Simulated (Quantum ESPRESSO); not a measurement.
## Al2Au: fields calculation (part 1 of 2)

Al2Au (3 atoms in the cell), computed with Kohn-Sham DFT of a periodic cell, PBEsol with D3, spin-orbit coupling, PseudoDojo 0.4 FR PBEsol stringent, no spin polarisation (Quantum ESPRESSO 7.5).

The structure derives from an entry of the Crystallography Open Database.

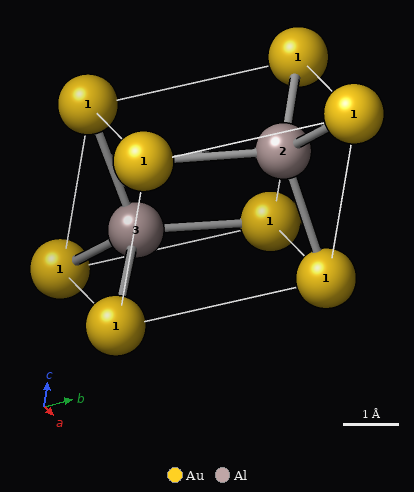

**Figure 1.** The structure (ball-and-stick view of the cell of the calculation, seen slightly off an axis; atoms are numbered from 1 in the order of the input). An atom can appear more than once, as a periodic image. Near neighbours in the periodic cell (some may lie outside the picture): Au has 8 Al at 2.56 to 2.65 Å; Al has 4 Au at 2.56 to 2.65 Å.

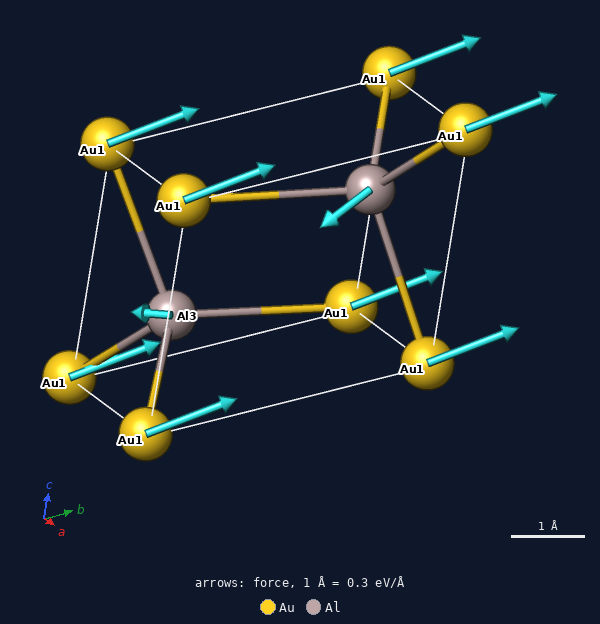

**Figure 2.** Forces on the atoms as teal arrows (ball-and-stick view of the cell of the calculation, seen slightly off an axis; atoms are numbered from 1 in the order of the input). The largest act on Au1 (0.41 eV/Å); Al2 (0.28 eV/Å); Al3 (0.19 eV/Å). The geometry is not a stationary point of this energy.

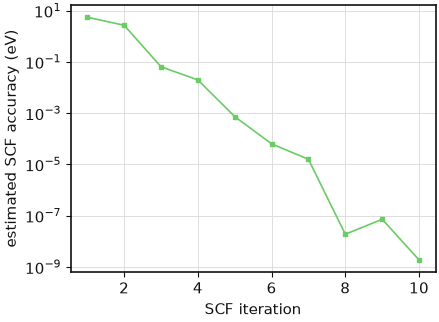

**Figure 3.** Convergence of the self-consistent field: estimated SCF accuracy against the iteration. The field takes 10 iterations in all.

The input and output of the run follow.

Input file:
```
&CONTROL
  calculation = 'scf'
  prefix = 'pwscf'
  outdir = './tmp'
  pseudo_dir = './pseudo'
  tprnfor = .true.
  tstress = .true.
  disk_io = 'low'
/
&SYSTEM
  ibrav = 0
  nat = 3
  ntyp = 2
  ecutwfc = 76
  nbnd = 38
  occupations = 'smearing'
  smearing = 'fd'
  degauss = 0.00367493
  noncolin = .true.
  lspinorb = .true.
  vdw_corr = 'grimme-d3'
  dftd3_version = 3
/
&ELECTRONS
  conv_thr = 6d-10
  electron_maxstep = 120
  mixing_beta = 0.5
/
ATOMIC_SPECIES
Au   196.9666 Au.upf
Al    26.9815 Al.upf
CELL_PARAMETERS angstrom
   0.0000000000    3.0000000000    3.0000000000
   3.0000000000    0.0000000000    3.0000000000
   3.0000000000    3.0000000000    0.0000000000
ATOMIC_POSITIONS angstrom
Au     0.0065640000    0.0059760000   -0.0555000000
Al     4.5596670000    4.4824920000    4.4633250000
Al     1.5347070000    1.5050100000    1.4800230000
K_POINTS automatic
4 4 4 0 0 0
```

File pp_density.in:
```
&INPUTPP
  prefix = 'pwscf'
  outdir = './tmp'
  filplot = 'density.dat'
  plot_num = 0
/
&PLOT
  nfile = 1
  filepp(1) = 'density.dat'
  iflag = 3
  output_format = 6
  fileout = 'density.cube'
/
```

File pp_potential.in:
```
&INPUTPP
  prefix = 'pwscf'
  outdir = './tmp'
  filplot = 'potential.dat'
  plot_num = 11
/
&PLOT
  nfile = 1
  filepp(1) = 'potential.dat'
  iflag = 3
  output_format = 6
  fileout = 'potential.cube'
/
```

File pp_potential_ks.in:
```
&INPUTPP
  prefix = 'pwscf'
  outdir = './tmp'
  filplot = 'potential_ks.dat'
  plot_num = 1
/
&PLOT
  nfile = 1
  filepp(1) = 'potential_ks.dat'
  iflag = 3
  output_format = 6
  fileout = 'potential_ks.cube'
/
```

Run as:
```bash
OMP_NUM_THREADS=1 pw.x -in pw.in > pw.out
OMP_NUM_THREADS=1 pp.x -in pp_density.in > pp_density.out
OMP_NUM_THREADS=1 pp.x -in pp_potential.in > pp_potential.out
OMP_NUM_THREADS=1 pp.x -in pp_potential_ks.in > pp_potential_ks.out
```

Output:
```
This program is part of the open-source Quantum ESPRESSO suite
     for quantum simulation of materials; please cite
         "P. Giannozzi et al., J. Phys.:Condens. Matter 21 395502 (2009);
         "P. Giannozzi et al., J. Phys.:Condens. Matter 29 465901 (2017);
         "P. Giannozzi et al., J. Chem. Phys. 152 154105 (2020);
          URL
     in publications or presentations arising from this work. More details at

     G-vector sticks info
     --------------------
     sticks:   dense  smooth     PW     G-vecs:    dense   smooth      PW
     Sum        1345    1345    379                32647    32647    5029

     Using Slab Decomposition

     bravais-lattice index     =            0
     lattice parameter (alat)  =       8.0174  a.u.
     unit-cell volume          =     364.4101 (a.u.)^3
     number of atoms/cell      =            3
     number of atomic types    =            2
     number of electrons       =        25.00
     number of Kohn-Sham states=           38
     kinetic-energy cutoff     =      76.0000  Ry
     charge density cutoff     =     304.0000  Ry
     scf convergence threshold =      6.0E-10
     mixing beta               =       0.5000
     number of iterations used =            8  plain     mixing
     Exchange-correlation= PBESOL
                           (   1   4  10   8   0   0   0)
     Non magnetic calculation with spin-orbit

     celldm(1)=   8.017429  celldm(2)=   0.000000  celldm(3)=   0.000000
     celldm(4)=   0.000000  celldm(5)=   0.000000  celldm(6)=   0.000000

     crystal axes: (cart. coord. in units of alat)
               a(1) = (   0.000000   0.707107   0.707107 )
               a(2) = (   0.707107   0.000000   0.707107 )
               a(3) = (   0.707107   0.707107   0.000000 )

     reciprocal axes: (cart. coord. in units 2 pi/alat)
               b(1) = ( -0.707107  0.707107  0.707107 )
               b(2) = (  0.707107 -0.707107  0.707107 )
               b(3) = (  0.707107  0.707107 -0.707107 )

     PseudoPot. # 1 for Au read from file:
     Au.upf
     Pseudo is Norm-conserving + core correction, Zval = 19.0
     Generated using ONCVPSP code by D. R. Hamann
     Using radial grid of 1340 points, 12 beta functions with:
                l(1) =   0
                l(2) =   0
                l(3) =   1
                l(4) =   1
                l(5) =   1
                l(6) =   1
                l(7) =   2
                l(8) =   2
                l(9) =   2
               l(10) =   2
               l(11) =   3
               l(12) =   3

     PseudoPot. # 2 for Al read from file:
     Al.upf
     Pseudo is Norm-conserving + core correction, Zval =  3.0
     Generated using ONCVPSP code by D. R. Hamann
     Using radial grid of 1876 points, 10 beta functions with:
                l(1) =   0
                l(2) =   0
                l(3) =   1
                l(4) =   1
                l(5) =   1
                l(6) =   1
                l(7) =   2
                l(8) =   2
                l(9) =   2
               l(10) =   2

     atomic species   valence    mass     pseudopotential
     Au               19.00   196.96660     Au( 1.00)
     Al                3.00    26.98150     Al( 1.00)

     No symmetry found

   Cartesian axes

     site n.     atom                  positions (alat units)
         1        Au     tau(   1) = (   0.0015471   0.0014086  -0.0130815  )
         2        Al     tau(   2) = (   1.0747238   1.0565335   1.0520158  )
         3        Al     tau(   3) = (   0.3617339   0.3547343   0.3488448  )

     --------------------------------------------
     DFT-D3 Dispersion Correction (3-body terms):
     --------------------------------------------
       Reference C6 values for interpolation:

         atom   Coordination number   C6
         Al         0.000          1081.08
         Al         0.965           875.51
         Al         1.931           513.50
         Al         2.915           307.19
         Au         0.000           684.71
         Au         0.985           634.31

       Values used:

         atom   Coordination number  R0_AB[au]  C6      C8
         Au         7.590            3.077    634.31  61970.00
         Al         6.976            3.789    307.19  29441.29
         Al         6.980            3.789    307.19  29441.29

         Molecular C6 ( Ry / a.u.^6 ) =      3606.24

     number of k points=    36  Fermi-Dirac smearing, width (Ry)=  0.0037
                       cart. coord. in units 2pi/alat
        k(    1) = (   0.0000000   0.0000000   0.0000000), wk =   0.0156250
        k(    2) = (   0.1767767   0.1767767  -0.1767767), wk =   0.0312500
        k(    3) = (  -0.3535534  -0.3535534   0.3535534), wk =   0.0156250
        k(    4) = (   0.3535534   0.0000000   0.0000000), wk =   0.0312500
        k(    5) = (  -0.1767767  -0.5303301   0.5303301), wk =   0.0312500
        k(    6) = (   0.0000000  -0.3535534   0.3535534), wk =   0.0312500
        k(    7) = (  -0.7071068   0.0000000   0.0000000), wk =   0.0156250
        k(    8) = (  -0.7071068   0.3535534   0.0000000), wk =   0.0312500
        k(    9) = (  -0.1767767  -0.1767767  -0.1767767), wk =   0.0312500
        k(   10) = (  -0.1767767   0.1767767   0.1767767), wk =   0.0312500
        k(   11) = (   0.1767767  -0.1767767   0.1767767), wk =   0.0312500
        k(   12) = (   0.3535534   0.3535534   0.3535534), wk =   0.0156250
        k(   13) = (   0.3535534  -0.3535534  -0.3535534), wk =   0.0156250
        k(   14) = (  -0.3535534   0.3535534  -0.3535534), wk =   0.0156250
        k(   15) = (   0.0000000   0.3535534   0.0000000), wk =   0.0312500
        k(   16) = (   0.0000000   0.0000000   0.3535534), wk =   0.0312500
        k(   17) = (   0.1767767   0.5303301   0.5303301), wk =   0.0312500
        k(   18) = (   0.1767767  -0.5303301  -0.5303301), wk =   0.0312500
        k(   19) = (  -0.1767767   0.5303301  -0.5303301), wk =   0.0312500
        k(   20) = (  -0.5303301  -0.1767767  -0.5303301), wk =   0.0312500
        k(   21) = (   0.5303301   0.1767767  -0.5303301), wk =   0.0312500
        k(   22) = (  -0.5303301   0.1767767   0.5303301), wk =   0.0312500
        k(   23) = (   0.5303301  -0.1767767   0.5303301), wk =   0.0312500
        k(   24) = (   0.5303301   0.5303301  -0.1767767), wk =   0.0312500
        k(   25) = (  -0.5303301   0.5303301   0.1767767), wk =   0.0312500
        k(   26) = (   0.5303301  -0.5303301   0.1767767), wk =   0.0312500
        k(   27) = (  -0.5303301  -0.5303301  -0.1767767), wk =   0.0312500
        k(   28) = (   0.0000000   0.3535534   0.3535534), wk =   0.0312500
        k(   29) = (  -0.3535534   0.0000000  -0.3535534), wk =   0.0312500
        k(   30) = (   0.3535534   0.0000000  -0.3535534), wk =   0.0312500
        k(   31) = (   0.3535534   0.3535534   0.0000000), wk =   0.0312500
        k(   32) = (  -0.3535534   0.3535534  -0.0000000), wk =   0.0312500
        k(   33) = (   0.0000000  -0.7071068   0.0000000), wk =   0.0156250
        k(   34) = (   0.0000000   0.0000000  -0.7071068), wk =   0.0156250
        k(   35) = (   0.3535534  -0.7071068  -0.0000000), wk =   0.0312500
        k(   36) = (   0.7071068   0.0000000   0.3535534), wk =   0.0312500

     Dense  grid:    32647 G-vectors     FFT dimensions: (  45,  45,  45)

     Initial potential from superposition of free atoms

     starting charge      24.9952, renormalised to      25.0000
     Starting wfcs are   36 randomized atomic wfcs +    2 random wfcs

     Self-consistent Calculation

     iteration #  1     ecut=    76.00 Ry     beta= 0.50
     Davidson diagonalization with overlap
     ethr =  1.00E-02,  avg # of iterations =  5.4

     total energy              =    -304.59309992 Ry
     estimated scf accuracy    <       0.41397001 Ry

     iteration #  2     ecut=    76.00 Ry     beta= 0.50
     Davidson diagonalization with overlap
     ethr =  1.66E-03,  avg # of iterations =  2.2

     total energy              =    -304.72140641 Ry
     estimated scf accuracy    <       0.20206199 Ry

     iteration #  3     ecut=    76.00 Ry     beta= 0.50
     Davidson diagonalization with overlap
     ethr =  8.08E-04,  avg # of iterations =  2.9

     total energy              =    -304.75404472 Ry
     estimated scf accuracy    <       0.00475962 Ry

     iteration #  4     ecut=    76.00 Ry     beta= 0.50
     Davidson diagonalization with overlap
     c_bands:  1 eigenvalues not converged
     ethr =  1.90E-05,  avg # of iterations =  9.6

     total energy              =    -304.75464051 Ry
     estimated scf accuracy    <       0.00146893 Ry

     iteration #  5     ecut=    76.00 Ry     beta= 0.50
     Davidson diagonalization with overlap
     ethr =  5.88E-06,  avg # of iterations =  2.9

     total energy              =    -304.75480534 Ry
     estimated scf accuracy    <       0.00005424 Ry

     iteration #  6     ecut=    76.00 Ry     beta= 0.50
     Davidson diagonalization with overlap
     ethr =  2.17E-07,  avg # of iterations =  4.2

     total energy              =    -304.75482456 Ry
     estimated scf accuracy    <       0.00000474 Ry

     iteration #  7     ecut=    76.00 Ry     beta= 0.50
     Davidson diagonalization with overlap
     ethr =  1.90E-08,  avg # of iterations =  1.6

     total energy              =    -304.75482440 Ry
     estimated scf accuracy    <       0.00000114 Ry

     iteration #  8     ecut=    76.00 Ry     beta= 0.50
     Davidson diagonalization with overlap
     ethr =  4.54E-09,  avg # of iterations =  2.1

     total energy              =    -304.75482465 Ry
     estimated scf accuracy    <          1.4E-09 Ry

     iteration #  9     ecut=    76.00 Ry     beta= 0.50
     Davidson diagonalization with overlap
     ethr =  5.77E-12,  avg # of iterations =  4.8

     total energy              =    -304.75482465 Ry
     estimated scf accuracy    <          5.4E-09 Ry

     iteration # 10     ecut=    76.00 Ry     beta= 0.50
     Davidson diagonalization with overlap
     ethr =  5.77E-12,  avg # of iterations =  2.5

     End of self-consistent calculation

          k = 0.0000 0.0000 0.0000 (  4015 PWs)   bands (ev):

   -95.9296 -95.9296 -59.5936 -59.5936 -42.9756 -42.9756 -42.9657 -42.9657
     0.6089   0.6089   3.9836   3.9836   4.0166   4.0166   5.0298   5.0298
     5.7803   5.7803   5.7996   5.7996  13.0630  13.0630  13.4243  13.4243
    14.4716  14.4716  14.5128  14.5128  14.9987  14.9987  15.0093  15.0093
    15.3558  15.3558  16.7922  16.7924  16.9242  16.9244

          k = 0.1768 0.1768-0.1768 (  4062 PWs)   bands (ev):

   -95.9296 -95.9296 -59.5936 -59.5936 -42.9760 -42.9759 -42.9662 -42.9662
     1.3892   1.3916   3.9885   3.9937   4.0556   4.0603   5.1110   5.1263
     5.6323   5.6426   5.9062   5.9069   9.1017   9.1182  12.1794  12.1888
    12.7681  12.7707  13.9501  13.9669  15.3703  15.3737  15.5887  15.6328
    15.7269  15.7755  17.3237  17.3290  17.5979  17.6027

          k =-0.3536-0.3536 0.3536 (  4092 PWs)   bands (ev):

   -95.9296 -95.9296 -59.5937 -59.5937 -42.9763 -42.9763 -42.9667 -42.9667
     2.5995   2.5995   4.0895   4.0895   4.6931   4.6931   4.8529   4.8529
     5.3126   5.3126   6.0966   6.0966   6.1856   6.1856  11.1848  11.1848
    11.8042  11.8042  14.3684  14.3684  14.7758  14.7758  14.8176  14.8176
    15.2189  15.2189  19.6251  19.6251  20.2082  20.2082

          k = 0.3536 0.0000 0.0000 (  4064 PWs)   bands (ev):

   -95.9296 -95.9296 -59.5937 -59.5937 -42.9762 -42.9762 -42.9663 -42.9663
     1.6861   1.6879   3.8477   3.8508   4.1836   4.1844   5.1633   5.1685
     5.6362   5.6395   5.9173   5.9179   9.8742   9.9176  10.6792  10.7260
    11.0049  11.0085  12.7301  12.7322  13.9984  13.9998  17.7783  17.7793
    17.9496  17.9543  18.1534  18.1592  19.1395  19.1440

          k =-0.1768-0.5303 0.5303 (  4077 PWs)   bands (ev):

   -95.9296 -95.9296 -59.5937 -59.5937 -42.9765 -42.9765 -42.9668 -42.9668
     3.0898   3.0920   3.8742   3.8874   4.3312   4.3472   5.2642   5.2803
     5.6019   5.6076   6.1195   6.1247   6.6504   6.6656   9.0167   9.0294
    10.1395  10.1458  13.1270  13.1283  15.7357  15.7477  16.7867  16.7922
    17.4695  17.4750  18.7642  18.7692  20.4792  20.4830

          k = 0.0000-0.3536 0.3536 (  4069 PWs)   bands (ev):

   -95.9296 -95.9296 -59.5937 -59.5937 -42.9763 -42.9763 -42.9667 -42.9667
     2.5391   2.5436   3.9016   3.9095   4.2183   4.2269   5.3138   5.3212
     5.4499   5.4716   6.0094   6.0161   7.8753   7.8784   8.5511   8.5758
    11.5279  11.5326  13.7804  13.7840  15.8650  15.8770  16.3380  16.3466
    17.1038  17.1058  17.7020  17.7144  19.2867  19.2945

          k =-0.7071 0.0000 0.0000 (  4088 PWs)   bands (ev):

   -95.9296 -95.9296 -59.5937 -59.5937 -42.9767 -42.9767 -42.9668 -42.9668
     3.6229   3.6229   3.8741   3.8741   4.8929   4.8929   5.0078   5.0078
     5.4677   5.4677   6.1856   6.1856   6.3623   6.3623   8.8176   8.8176
     9.2386   9.2386  12.4963  12.4963  13.2297  13.2297  18.8333  18.8333
    20.8907  20.8908  21.0080  21.0083  21.1660  21.1661

          k =-0.7071 0.3536 0.0000 (  4128 PWs)   bands (ev):

   -95.9296 -95.9296 -59.5938 -59.5937 -42.9768 -42.9767 -42.9668 -42.9668
     3.7519   3.7595   3.9539   3.9581   4.6805   4.7056   4.9504   4.9727
     5.6374   5.6584   5.9521   5.9763   7.1499   7.1513   7.2889   7.2991
     8.9798   8.9897  15.2391  15.2485  15.3816  15.3867  16.3588  16.3787
    16.3899  16.4090  20.4101  20.4104  22.0389  22.0981

          k =-0.1768-0.1768-0.1768 (  4062 PWs)   bands (ev):

   -95.9296 -95.9296 -59.5936 -59.5936 -42.9760 -42.9760 -42.9662 -42.9662
     1.3905   1.3923   3.9859   3.9909   4.0585   4.0614   5.1139   5.1253
     5.6339   5.6415   5.9055   5.9064   9.0988   9.1120  12.1794  12.1871
    12.7676  12.7695  13.9540  13.9671  15.3834  15.3859  15.5914  15.6367
    15.7150  15.7634  17.3233  17.3271  17.6060  17.6268

          k =-0.1768 0.1768 0.1768 (  4062 PWs)   bands (ev):

   -95.9296 -95.9296 -59.5936 -59.5936 -42.9763 -42.9763 -42.9659 -42.9659
     1.4044   1.4067   3.9593   3.9649   4.0817   4.0818   5.1204   5.1344
     5.6399   5.6497   5.8927   5.8931   9.0491   9.0651  12.1698  12.1794
    12.7386  12.7393  13.9622  13.9782  15.4175  15.4185  15.6073  15.6421
    15.7711  15.8091  17.3099  17.3164  17.6026  17.6039
```

Time and hardware: the Quantum ESPRESSO run behind this (3 atoms in its input) took 3 min of wall time on one thread of AMD EPYC 7B13 (Zen 3). The host was shared, so the time is rough.
